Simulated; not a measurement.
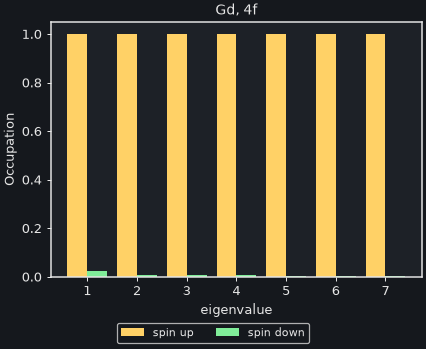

Eigenvalues of the local occupation matrix of the f shell (Löwdin-orthogonalised atomic projectors).

Input of the run:

```
crystal:
  lattice:
    - [3.895799934, 0.0, 0.0]
    - [0.0, 3.895799934, 0.0]
    - [0.0, 0.0, 9.1719998446]
  atoms:
    - { symbol: Gd, position: [0.0, 0.0, 0.0], spin: 0.5 }
    - { symbol: Bi, position: [0.5, 0.5, 0.7265] }
    - { symbol: Bi, position: [0.5, 0.5, 0.2735] }
    - { symbol: Br, position: [0.0, 0.0, 0.5] }
    - { symbol: O, position: [0.5, 0.0, 0.847] }
    - { symbol: O, position: [0.0, 0.5, 0.847] }
    - { symbol: O, position: [0.5, 0.0, 0.153] }
    - { symbol: O, position: [0.0, 0.5, 0.153] }
basis:
  ecutwfc: 420
  ecutrho_ratio: 4
kpoints:
  mp_grid: { grid: [6, 6, 4] }
hamiltonian:
  xc: pbesol
  hubbard: { sites: [{ species: Gd, l: f, u_eff: 4.0 }] }
scf:
  occupations: { method: gaussian, width: 0.05 }
  lower_state_search: "off"
output:
  forces: true
  stress: true
  eigenvalues: true
  populations: true
  hubbard: { sites: [{ species: Gd, l: f }] }
magnetization:
  spin_polarized: true
checkpoint:
  read: start.run
  write: ck
  compress: false
  write_wavefunctions: false
  write_every: 100000
```

Launched with:
```bash
dft run input.yaml --threads 8 --pin off --max-ram 15360MiB --backend cpu --events-out ev --progress --plain --runs-dir out
```

What configuration do these occupations show?

Answer. Counting eigenvalues over 0.6 as filled, Gd has 7 filled f states (f⁷), 7 up and 0 down; the eigenvalues sum to 7.1.

Spin-orbit coupling is left out, which matters for Bi and Gd. Open shells can settle in several states, and this one need not be the lowest.

Run time: the PBEsol+U single point behind this (8 atoms in its input) took 7.1 s (wall time) on 8 threads of Intel Xeon at 2.7 GHz, with a peak memory of 1 GiB. The host was shared, and the program was a development build.
